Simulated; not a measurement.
# The BaO/AgBr superlattice along [001]: levels across the interface

How do the two sides of the BaO/AgBr superlattice along [001] line up? Spin–orbit coupling is left out of the bands throughout.

Calculated with an electronic-structure code; DFT, LDA, plane-wave PAW, default files, scalar-relativistic.

## (1) The starting structure

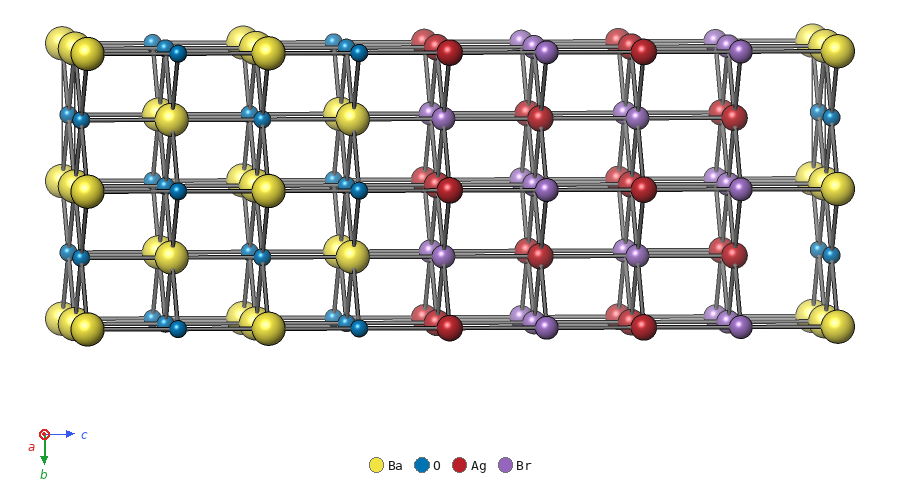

Start, viewed from the side, with the c axis across the page; barium yellow, oxygen blue, silver red, bromine purple. 2×2×1 cells are drawn. Some periodic images of atoms are drawn too.

The cell holds 16 atoms: 4 Ba, 4 O, 4 Ag and 4 Br. Its edges and angles: a = 4.059 Å, b = 4.059 Å, c = 22.192 Å, α = 90.0°, β = 90.0°, γ = 90.0°. It derives from BaO and AgBr. How the cell was made: superlattice; lower half BaO; upper half AgBr; 4 atomic planes a side; in-plane lattice 5.7403 Å as the cubic edge. The structure's axis is c.

Structure file:

```cif
data_structure
_symmetry_space_group_name_H-M 'P 1'
_symmetry_Int_Tables_number 1
_cell_length_a 4.0590
_cell_length_b 4.0590
_cell_length_c 22.1922
_cell_angle_alpha 90.000
_cell_angle_beta 90.000
_cell_angle_gamma 90.000
_cell_volume 365.63
loop_
_atom_site_label
_atom_site_type_symbol
_atom_site_fract_x
_atom_site_fract_y
_atom_site_fract_z
_atom_site_occupancy
Ba1 Ba 0.00000 0.00000 0.00000 1
O2 O 0.50000 0.50000 0.00000 1
Ba3 Ba 0.50000 0.50000 0.12067 1
O4 O 0.00000 0.00000 0.12067 1
Ba5 Ba 0.00000 0.00000 0.24134 1
O6 O 0.50000 0.50000 0.24134 1
Ba7 Ba 0.50000 0.50000 0.36201 1
O8 O 0.00000 0.00000 0.36201 1
Ag9 Ag 0.00000 0.00000 0.48268 1
Br10 Br 0.50000 0.50000 0.48268 1
Ag11 Ag 0.50000 0.50000 0.61201 1
Br12 Br 0.00000 0.00000 0.61201 1
Ag13 Ag 0.00000 0.00000 0.74134 1
Br14 Br 0.50000 0.50000 0.74134 1
Ag15 Ag 0.50000 0.50000 0.87067 1
Br16 Br 0.00000 0.00000 0.87067 1
```

## (2) Relaxing the atoms

Atoms near a foreign or missing neighbour move off the ideal sites, so they are relaxed first.

Input file input.yaml:

```yaml
crystal:
  lattice:
    - [4.059005056, 0.0, 0.0]
    - [0.0, 4.059005056, 0.0]
    - [0.0, 0.0, 22.19224]
  atoms:
    - { symbol: Ba, position: [0.0, 0.0, 0.0] }
    - { symbol: O, position: [0.5, 0.5, 0.0] }
    - { symbol: Ba, position: [0.5, 0.5, 0.1206687563] }
    - { symbol: O, position: [0.0, 0.0, 0.1206687563] }
    - { symbol: Ba, position: [0.0, 0.0, 0.2413375126] }
    - { symbol: O, position: [0.5, 0.5, 0.2413375126] }
    - { symbol: Ba, position: [0.5, 0.5, 0.3620062689] }
    - { symbol: O, position: [0.0, 0.0, 0.3620062689] }
    - { symbol: Ag, position: [0.0, 0.0, 0.4826750251], spin: 0.6 }
    - { symbol: Br, position: [0.5, 0.5, 0.4826750251] }
    - { symbol: Ag, position: [0.5, 0.5, 0.6120062689], spin: 0.6 }
    - { symbol: Br, position: [0.0, 0.0, 0.6120062689] }
    - { symbol: Ag, position: [0.0, 0.0, 0.7413375126], spin: 0.6 }
    - { symbol: Br, position: [0.5, 0.5, 0.7413375126] }
    - { symbol: Ag, position: [0.5, 0.5, 0.8706687563], spin: 0.6 }
    - { symbol: Br, position: [0.0, 0.0, 0.8706687563] }
magnetization:
  spin_polarized: true
kpoints:
  mp_grid: { grid: [6, 6, 2] }
scf:
  occupations: { method: fermi_dirac, width: 0.02 }
  n_extra_bands: 16
hamiltonian:
  xc: lda
  pseudopotentials: { kind: paw }
output:
  forces: true
relax:
  f_tol: 0.03
  max_steps: 40
  cell: { fix: [a, b, angles] }
```

The run is started by

```bash
$ dft run input.yaml --threads 4 --pin off --max-ram 10240MiB --backend cpu --events-out ev --progress --plain --runs-dir out
```

Numbers of over 12 decimals in the logs are rounded to 6 here.

Output:

```text
Warning: the band count 100 (scf.n_extra_bands) hosts the net moment |M| = 2.4000 μB (N_el = 168) but caps the reachable moment at 2·n_bands − N_el = 32.0000 μB, below the 103 bands that the automatic rule leaves for it — a moment growing past the seed, or the majority channel's smearing tail, pins there with fewer empty majority states than that count leaves; raise or omit scf.n_extra_bands unless the cap is intended
scf.n_extra_bands = 16 over 84 filled bands (N_el = 168.0): the run solves 100 bands
Engine: dft, x86_64-unknown-linux-gnu
Pseudopotentials: kind: paw
Pseudopotential: Ba, paw, valence charge 10, recommended cutoff 420 eV (normal), Ba.paw
Pseudopotential: O, paw, valence charge 6, recommended cutoff 420 eV (normal), O.paw
Pseudopotential: Ag, paw, valence charge 19, recommended cutoff 420 eV (normal), Ag.paw
Pseudopotential: Br, paw, valence charge 7, recommended cutoff 420 eV (normal), Br.paw
Functional definition: SPW92
  exchange = slater_x
  correlation = pw_c
Crystal: 16 atoms, lattice volume = 365.629 Å³
Basis set: ecut = 420 eV, 7179 PW (Γ)
Bands: 100, of which v1, the nominal top of the filled ones, is band 84 counted from 1 (83 counted from 0)
Symmetry: 8 space group operations
Space group: P4mm (ITA 99), of the structure as read, at distance tolerance 7.2e-5 Å
Magnetic group: BNS 99.163 (UNI 823), of the structure as read, at distance tolerance 7.2e-5 Å
k-points: 20 of 72
Non-local potential: Ba, projectors of the file, l = 0: 3, l = 1: 2, l = 2: 2, l = 3: 2
Non-local potential: O, projectors of the file, l = 0: 2, l = 1: 2, l = 2: 1
Non-local potential: Ag, projectors of the file, l = 0: 3, l = 1: 2, l = 2: 2, l = 3: 1
Non-local potential: Br, projectors of the file, l = 0: 2, l = 1: 2, l = 2: 2
PAW form: soft (Blöchl's): semilocal exchange-correlation on the pseudo side does not see the compensation charge
PAW frozen core: Ba, regenerated for the run's functional, and the local potential with it (the file was generated under x = pbe(κ = 0.804, μ = 0.219515), c = pbe(β = 0.066725))
PAW frozen core: O, regenerated for the run's functional, and the local potential with it (the file was generated under x = pbe(κ = 0.804, μ = 0.219515), c = pbe(β = 0.066725))
PAW frozen core: Ag, regenerated for the run's functional, and the local potential with it (the file was generated under x = pbe(κ = 0.804, μ = 0.219515), c = pbe(β = 0.066725))
PAW frozen core: Br, regenerated for the run's functional, and the local potential with it (the file was generated under x = pbe(κ = 0.804, μ = 0.219515), c = pbe(β = 0.066725))
PAW one-centre angular grid: Ba, 194 points (default); XC on 64 Gauss nodes
PAW one-centre angular grid: O, 110 points (default); XC on 64 Gauss nodes
PAW one-centre angular grid: Ag, 590 points (default); XC on 64 Gauss nodes
PAW one-centre angular grid: Br, 110 points (default); XC on 64 Gauss nodes
Initial density: superposition of atomic densities (chi_scale 0.1, normalization cell, long waves of neutral atoms (reshape's long-wave potential 10.59 eV rms, cloud 3.35 Å wide))
Starting moments: Σ|m| = 2.4 μB on 4 of 16 sites
Initial wavefunctions: pseudopotential atomic-orbital guess
Functional: x = slater, c = lda
SCF iter   1: F=—  HF=-65974.396896 eV  |F-HF|=—  |Δ(HF+E_count)|=         —  Δρ=5.53e-2 (↑5.53e-2 ↓3.83e-2)  dr2=8.69e2  dr2_m=6.44e-1  M=0.675 μB ∫|m|=0.733 μB  β_m=0.30  ethr=3.10e-3  ⟨swp⟩=12.2  Hψ=21946  notcnv=0  defer=25
preconditioner: auto → Kerker (q_TF=auto, 2.397 Å⁻¹)  [metal: Δε(μ)=0.006 eV  Ē_g=8.343 eV  σ=0.020 eV  W_gap=0.07  n_scr=96 (ndim 8)  ℏωp=22.0 eV  f_vac=0.002  D(μ)=18.78/eV (n_scr^D=156)]
spin=Collinear: Kerker preconditioning applied to the charge; magnetization (m = ρ↑ − ρ↓) channel mixes plain (no charge-response kernel on spin).
SCF iter   2: F=—  HF=-65965.002999 eV  |F-HF|=—  |Δ(HF+E_count)|=    9.39e0  Δρ=2.24e-2 (↑2.10e-2 ↓2.24e-2)  dr2=1.81e2  dr2_m=4.43e-1  M=0.678 μB ∫|m|=0.723 μB  β_m=0.30  ethr=3.10e-3  ⟨swp⟩=3.5  Hψ=8057  notcnv=0  defer=266
SCF iter   3: F=—  HF=-65961.950908 eV  |F-HF|=—  |Δ(HF+E_count)|=    3.05e0  Δρ=1.47e-2 (↑1.23e-2 ↓1.47e-2)  dr2=6.69e1  dr2_m=2.37e-1  M=0.637 μB ∫|m|=0.665 μB  β_m=0.30  ethr=3.10e-3  ⟨swp⟩=3.5  Hψ=6988  notcnv=0  defer=306
SCF iter   4: F=—  HF=-65959.937418 eV  |F-HF|=—  |Δ(HF+E_count)|=    2.01e0  Δρ=1.20e-2 (↑9.93e-3 ↓1.20e-2)  dr2=1.13e1  dr2_m=2.31e-1  M=0.002 μB ∫|m|=0.110 μB  β_m=0.30  ethr=3.10e-3  ⟨swp⟩=4.5  Hψ=7491  notcnv=0  defer=353
SCF iter   5: F=—  HF=-65959.072712 eV  |F-HF|=—  |Δ(HF+E_count)|=   8.65e-1  Δρ=9.26e-3 (↑9.26e-3 ↓6.68e-3)  dr2=4.14e0  dr2_m=1.11e-1  M=0.053 μB ∫|m|=0.124 μB  β_m=0.30  ethr=3.10e-3  ⟨swp⟩=4.2  Hψ=5573  notcnv=0  defer=392
SCF iter   6: F=—  HF=-65958.700356 eV  |F-HF|=—  |Δ(HF+E_count)|=   3.72e-1  Δρ=5.99e-3 (↑5.99e-3 ↓4.84e-3)  dr2=2.09e0  dr2_m=6.22e-2  M=0.008 μB ∫|m|=0.067 μB  β_m=0.30  ethr=2.46e-3  ⟨swp⟩=4.9  Hψ=6128  notcnv=0  defer=396
SCF iter   7: F=—  HF=-65958.566801 eV  |F-HF|=—  |Δ(HF+E_count)|=   1.34e-1  Δρ=4.15e-3 (↑4.15e-3 ↓4.12e-3)  dr2=1.42e0  dr2_m=3.28e-2  M=0.000 μB ∫|m|=0.046 μB  β_m=0.30  ethr=1.24e-3  ⟨swp⟩=4.0  Hψ=6302  notcnv=0  defer=439
SCF iter   8: F=—  HF=-65958.458795 eV  |F-HF|=—  |Δ(HF+E_count)|=   1.08e-1  Δρ=3.33e-3 (↑3.33e-3 ↓2.12e-3)  dr2=8.80e-1  dr2_m=1.70e-2  M=0.000 μB ∫|m|=0.034 μB  β_m=0.30  ethr=8.45e-4  ⟨swp⟩=4.7  Hψ=5762  notcnv=0  defer=445
Mixer restart at iter 8: flushing history
spin-set hold released at iteration 8 (site moments contracting): the magnetisation degrees of freedom join the quasi-Newton model from the next iteration; the mixer history was flushed
SCF iter   9: F=—  HF=-65958.449964 eV  |F-HF|=—  |Δ(HF+E_count)|=   8.83e-3  Δρ=2.26e-3 (↑2.26e-3 ↓1.73e-3)  dr2=8.28e-1  dr2_m=8.80e-3  M=0.000 μB ∫|m|=0.025 μB  β_m=0.65  ethr=5.24e-4  ⟨swp⟩=2.0  Hψ=4833  notcnv=0  defer=427
SCF iter  10: F=—  HF=-65958.420828 eV  |F-HF|=—  |Δ(HF+E_count)|=   2.91e-2  Δρ=9.27e-4 (↑7.64e-4 ↓9.27e-4)  dr2=6.69e-1  dr2_m=1.19e-4  M=-0.000 μB ∫|m|=0.001 μB  β_m=0.72  ethr=4.93e-4  ⟨swp⟩=2.2  Hψ=3990  notcnv=0  defer=424
SCF iter  11: F=—  HF=-65958.376335 eV  |F-HF|=—  |Δ(HF+E_count)|=   4.45e-2  Δρ=1.31e-3 (↑1.28e-3 ↓1.31e-3)  dr2=4.54e-1  dr2_m=1.89e-3  M=-0.000 μB ∫|m|=0.013 μB  β_m=0.69  ethr=3.98e-4  ⟨swp⟩=5.4  Hψ=5328  notcnv=0  defer=428
SCF iter  12: F=—  HF=-65958.318502 eV  |F-HF|=—  |Δ(HF+E_count)|=   5.78e-2  Δρ=1.87e-3 (↑1.87e-3 ↓1.76e-3)  dr2=1.65e-1  dr2_m=1.79e-4  M=0.000 μB ∫|m|=0.009 μB  β_m=0.65  ethr=2.70e-4  ⟨swp⟩=8.0  Hψ=8587  notcnv=0  defer=422
[...]
relax step   9: F+E_penalty+E_count = -65959.64712955 eV  Δ(F+E_penalty+E_count) = -9.862e-4 eV  max|allowed force component| = 1.276e-2 eV/Å  Δτ_max = 0.0131 Å  P = -3.372 GPa  Ω = 355.176 Å³  energy of the carried Pulay correction = +6.202e-4 eV  fix = [a, b, alpha, beta, gamma]  reactions: a -5.060, b -5.060 GPa  (8 SCF iters, dr2 threshold 1.37e-8 eV, accepted)
iter 1 solved again at ethr=4.44e-7 eV; its pass at ethr=3.10e-3 eV (dr2=7.46e-4 eV) is discarded
SCF iter   1: F=—  HF=-65959.646383 eV  |F-HF|=—  |Δ(HF+E_count)|=         —  Δρ=3.17e-6 (↑3.17e-6 ↓3.17e-6)  dr2=3.11e-8  dr2_m=2.52e-11  M=-0.000 μB ∫|m|=0.000 μB  β_m=0.30  ethr=4.44e-7  ⟨swp⟩=4.2  Hψ=33696  notcnv=0
eigensolver tolerance schedule: the retry pair's looser diagonalisation over-reported the residual by 23984.95 of it (diagonalisation noise at an unbounded share of the residual, at the tolerance the schedule requests for it); recorded, not acted on — ethr = c·dr2/N_el stays at c = 1.0e-1
preconditioner: auto → Resta (q_TF=auto, 2.408 Å⁻¹)  ε∞=6.1  [insulator: Δε(μ)=0.692 eV  Ē_g=9.885 eV  σ=0.020 eV  W_gap=1.00  n_scr=96 (ndim 8)  ℏωp=22.3 eV  f_vac=0.004  D(μ)=0.00/eV (n_scr^D=0)  ε∞_Penn≈6.1]
spin=Collinear: Resta preconditioning applied to the charge; magnetization (m = ρ↑ − ρ↓) channel mixes plain (no charge-response kernel on spin).
SCF iter   2: F=—  HF=-65959.646698 eV  |F-HF|=—  |Δ(HF+E_count)|=   3.15e-4  Δρ=1.96e-6 (↑1.96e-6 ↓1.95e-6)  dr2=8.75e-9  dr2_m=1.37e-11  M=0.000 μB ∫|m|=0.000 μB  β_m=0.38  ethr=1.85e-11  ⟨swp⟩=5.0  Hψ=13401  notcnv=0
SCF iter   3: F=—  HF=-65959.646698 eV  |F-HF|=—  |Δ(HF+E_count)|=   2.17e-9  Δρ=1.18e-6 (↑1.18e-6 ↓1.17e-6)  dr2=3.26e-9  dr2_m=5.42e-12  M=0.000 μB ∫|m|=0.000 μB  β_m=0.68  ethr=5.21e-12  ⟨swp⟩=1.6  Hψ=4616  notcnv=0
SCF iter   4: F=—  HF=-65959.646698 eV  |F-HF|=—  |Δ(HF+E_count)|=   1.54e-9  Δρ=1.27e-7 (↑1.27e-7 ↓1.27e-7)  dr2=2.33e-10  dr2_m=7.13e-14  M=0.000 μB ∫|m|=0.000 μB  β_m=0.62  ethr=1.94e-12  ⟨swp⟩=2.0  Hψ=6461  notcnv=0
SCF iter   5: F=-65959.646698 eV  HF=-65959.646698 eV  |F-HF|=0.00e0  |Δ(HF+E_count)|=  2.91e-11  Δρ=5.27e-8 (↑5.24e-8 ↓5.27e-8)  dr2=5.14e-11  dr2_m=2.53e-14  M=0.000 μB ∫|m|=0.000 μB  ethr=1.00e-12  ⟨swp⟩=4.9  Hψ=14357  notcnv=0
the starting moments were not kept: the SCF closed with an absolute magnetisation of 2.0e-7 μB, where they sum to 2.4 μB in size (4 sites). That is at most 0.1 of that sum. Measured as dr2_m measures the in/out step, that magnetisation stands 1.2e-15 eV from none, at or under the dr2_threshold of 1.6e-10 eV: it is no larger than a step whose dr2_m would equal this threshold.
SCF 10 converged in 5 iterations: F = -65959.646698 eV  dr2 = 5.14e-11
relax step  10: F+E_penalty+E_count = -65959.64669838 eV  Δ(F+E_penalty+E_count) = +4.312e-4 eV  max|allowed force component| = 1.275e-2 eV/Å  Δτ_max = 0.0000 Å  P = -3.373 GPa  Ω = 355.176 Å³  fix = [a, b, alpha, beta, gamma]  reactions: a -5.060, b -5.060 GPa  stress off target by 1.86e-3 GPa on what of the cell is left free  SCF on the basis re-selected at this cell (its energy is not comparable with the rows above)  (5 SCF iters)
basis re-selected at this cell: Δ(F+E_penalty+E_count) = +4.312e-4 eV, ΔP = -0.001 GPa vs the last step (what re-selecting the basis moved, of the pressure what is left beyond the Pulay correction that the steps carried, after the strain that the cell walked since its last selection, with what the two solves' SCF thresholds leave and, on support functions, any second-order correction that the steps lacked; it is no m [...]
SCF converged after 5 iterations
Magnetization: 0.0000 μB (84.0000 up, 84.0000 down)
Absolute magnetization: 0.0000 μB (∫|ρ↑−ρ↓|, with the PAW one-centre terms)
Spin contamination: 0.0000 ħ² per cell (⟨S²⟩ above its minimum at these occupations)
Per-site moments (μB) at R_I (Å): [(-2.5390722088592267e-10, 1.073956), (-2.463311772811427e-10, 0.930613), (-3.3023601125857495e-10, 1.055526), (7.779507725829654e-10, 1.073956), (-5.611550068392086e-10, 1.055951), (9.083777837860938e-10, 1.073260), (-2.457919838226108e-10, 1.073260), (-3.255011050559404e-9, 0.929845), (-1.5800209819639477e-9, 0.929845), (4.103583616129753e-9, 1.108665), (2.0580837939101922e-10, 1.097589), (6.9082166756231744e-9, 1.096917), (3.387679968463025e-10, 1.096917), (5.9208353557177985e-9, 1.097589), (-9.388100175967387e-10, 0.930613), (1.608209869105394e-9, 1.108221)]
Free energy (F): -65959.646698 eV
Harris-Foulkes:  -65959.646698 eV  (|F-HF|=0.00e0)
Internal energy: -65959.646698 eV  (E = F + TS)
E sigma→0 (E₀):  -65959.646698 eV
Fermi energy:    9.232735 eV
--- Per-component energies (eV) ---
  E_band       = -1522.207254
  E_kinetic    = 4018.862870
  E_local      = -20518.225614  (includes V_loc(G=0)·N_el)
  E_nonlocal   = 1085.900441
  E_hartree    = 9090.383219
  E_xc         = -2735.644495
  E_vxc        = -2272.331275  (∫ρ·V_xc dr)
  E_paw        = -44552.428158  (= ΣΔE_a)
  E_vpaw       = -2017.190641  (= ΣTr[D̂ρ^β])
  E_aug_tail   = 0.010737  (compensation charges beyond the density's cutoff)
  E_ewald      = -12353.748722
  E_core_change = 5.243023  (= ΣΔE_core)
  E_smearing   = -0.000000  (= −TS)
  E_closure    = -0.000000  (closes the sum)
  Σ components = -65959.646698   (vs F -65959.646698, Δ=0.00e0)
--- Forces (eV/Å), atoms counted from 1 ---
  atom   1  Ba     0.00000000     0.00000000     0.01275003
  atom   2  O     -0.00000000     0.00000000    -0.00703589
  atom   3  Ba     0.00000000     0.00000000     0.00712054
  atom   4  O     -0.00000000     0.00000000    -0.00633280
  atom   5  Ba     0.00000000     0.00000000     0.00098257
  atom   6  O     -0.00000000     0.00000000    -0.00263645
  atom   7  Ba    -0.00000000     0.00000000    -0.00690185
  atom   8  O      0.00000000     0.00000000     0.00086720
  atom   9  Ag     0.00000000     0.00000000     0.00056760
  atom  10  Br     0.00000000     0.00000000     0.01056658
  atom  11  Ag    -0.00000000     0.00000000    -0.00080703
  atom  12  Br     0.00000000     0.00000000     0.00204955
  atom  13  Ag     0.00000000     0.00000000     0.00060786
  atom  14  Br    -0.00000000     0.00000000    -0.00452567
  atom  15  Ag     0.00000000     0.00000000     0.00252804
  atom  16  Br    -0.00000000     0.00000000    -0.00979191
  max |Σ_I F_I| component: 8.37e-6 eV/Å
--- Stress (GPa, compression-positive) ---
       -5.060464       0.000000      -0.000000
        0.000000      -5.060464       0.000000
       -0.000000      -0.000000       0.001865
  P = ⅓ Tr σ = -3.3730 GPa (-33.730 kbar)
--- Relaxed structure (8 steps of the walk, 8 accepted, 2 SCFs on fresh bases) ---
  F+E_penalty+E_count = -65959.64669838 eV   max|allowed force component| = 1.275e-2 eV/Å   (the final SCF, on the basis selected at the relaxed cell)
  cell:  # Å, volume = 355.1763 Å³
    - [4.059005056, 0.0, 0]
    - [0.0, 4.059005056, 0.0]
    - [0, 0.0, 21.557820]
  atoms:
    - { symbol: Ba, position: [0, 0.0, -0.00306599] }
    - { symbol: O, position: [0.5, 0.5, -0.000648732] }
    - { symbol: Ba, position: [0.5, 0.5, 0.118048] }
    - { symbol: O, position: [0, 0.0, 0.117704] }
    - { symbol: Ba, position: [0, 0.0, 0.239570] }
    - { symbol: O, position: [0.5, 0.5, 0.240000] }
    - { symbol: Ba, position: [0.5, 0.5, 0.360691] }
    - { symbol: O, position: [0, 0.0, 0.358315] }
    - { symbol: Ag, position: [0, 0.0, 0.462879] }
    - { symbol: Br, position: [0.5, 0.5, 0.500047] }
    - { symbol: Ag, position: [0.5, 0.5, 0.624719] }
    - { symbol: Br, position: [0, 0.0, 0.609656] }
    - { symbol: Ag, position: [0, 0.0, 0.733008] }
    - { symbol: Br, position: [0.5, 0.5, 0.748147] }
    - { symbol: Ag, position: [0.5, 0.5, 0.894701] }
    - { symbol: Br, position: [0, 0.0, 0.857630] }
```

Elapsed: 4.9 min, on 4 threads of Intel Xeon Platinum 8488C (Sapphire Rapids), shared host; peak memory 1.8 GiB.

Relaxation path:

```
step  energy less that of the first step (eV)  largest force component (eV/Å)  pressure (GPa)  volume (Å³)
   1                                   0.0000                          3.6399           -3.98       365.63
   2                                  -0.7251                          0.6015           -4.61       365.47
   3                                  -1.0238                          0.6628           -4.17       360.99
   4                                  -1.2798                          0.4085           -3.25       355.05
   5                                  -1.2940                          0.8456           -2.41       351.91
   6                                  -1.3656                          0.0838           -3.39       355.60
   7                                  -1.3667                          0.0241           -3.39       355.67
  8*                                  -1.3566                          0.0241           -3.43       355.67
   9                                  -1.3575                          0.0128           -3.37       355.18
 10*                                  -1.3571                          0.0127           -3.37       355.18
```

Relaxation steps marked * repeat the geometry before them on a plane-wave basis chosen anew for their cell, so energy and pressure can jump there.

Forces are held to the 8 operations that the run works with; a distortion that breaks them can't arise in this run.

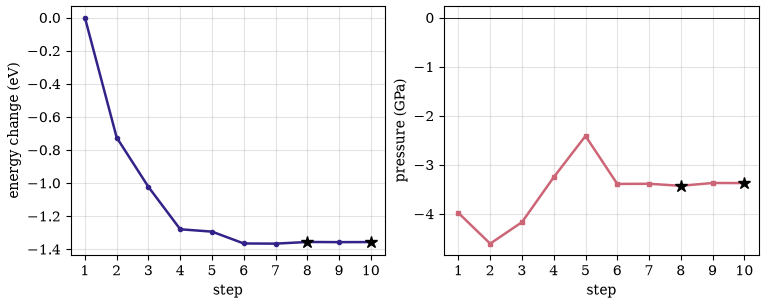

Energy and pressure along the relaxation. Stars mark steps on a basis chosen anew.

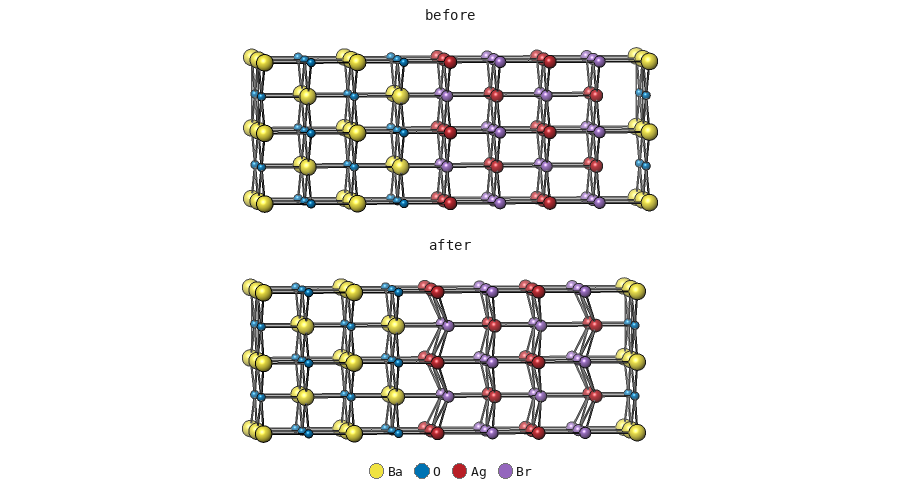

The structure before and after the relaxation, drawn at the same scale.

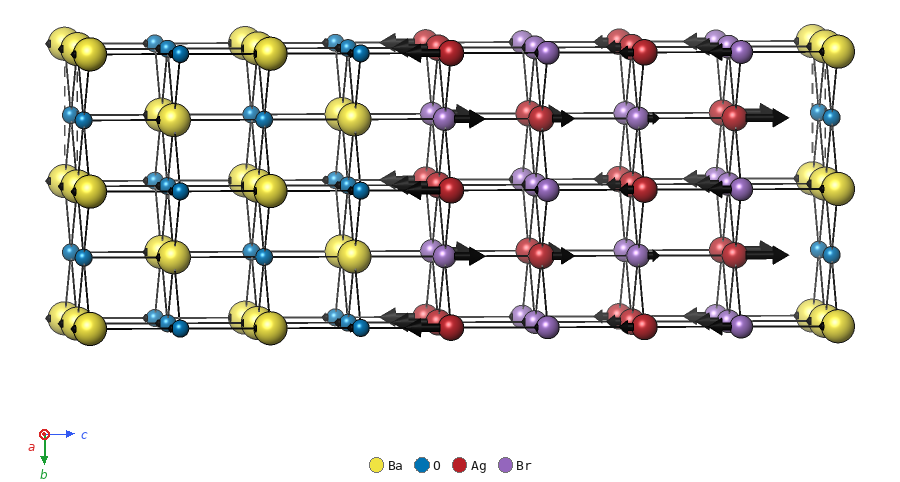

Displacements in the relaxation, exaggerated, measured against the changing cell; the longest in the cell stands for 0.52 Å. 2×2×1 cells are drawn. Some periodic images of atoms are drawn too.

```
     cell as run  before   after  change
           a (Å)   4.059   4.059  +0.0 %
           b (Å)   4.059   4.059  +0.0 %
           c (Å)  22.192  21.558  -2.9 %
volume (Å³/atom)   22.85   22.20  -2.9 %
```

The atoms that moved most (Å, as changes of fractional coordinates times the final cell):

```
atom     dx     dy      dz  length
Ag15  0.000  0.000   0.518   0.518
 Ag9  0.000  0.000  -0.427   0.427
Br10  0.000  0.000   0.374   0.374
Br16  0.000  0.000  -0.281   0.281
Ag11  0.000  0.000   0.274   0.274
Ag13  0.000  0.000  -0.180   0.180
Br14  0.000  0.000   0.147   0.147
  O8  0.000  0.000  -0.080   0.080
```

Numbers from this step:

```
free energy         : -65959.6467 eV
Fermi energy        : 9.233 eV
gap by band count   : 0.6916 eV
symmetry operations : 8
pressure            : -3.373 GPa
```

The relaxation ends with a largest force component of 0.013 eV/Å. No moment survives the cycle: this start ends non-magnetic.

[end of part 1 of 3]

[Logs are printed without paths, hosts, clocks, repeated set-up lines and the standing remarks that a program may print on its own settings, such as how far it seeks lower states.]

[Hosts, paths, dates, database ids (printed as entryN), source tags and the programs' standing remarks are cut or masked in the printed files.]

[Maps of the electrostatic potential energy from the program leave out the sawtooth potential of an applied field or a dipole correction, so their vacuum need not be flat; work functions include it.]
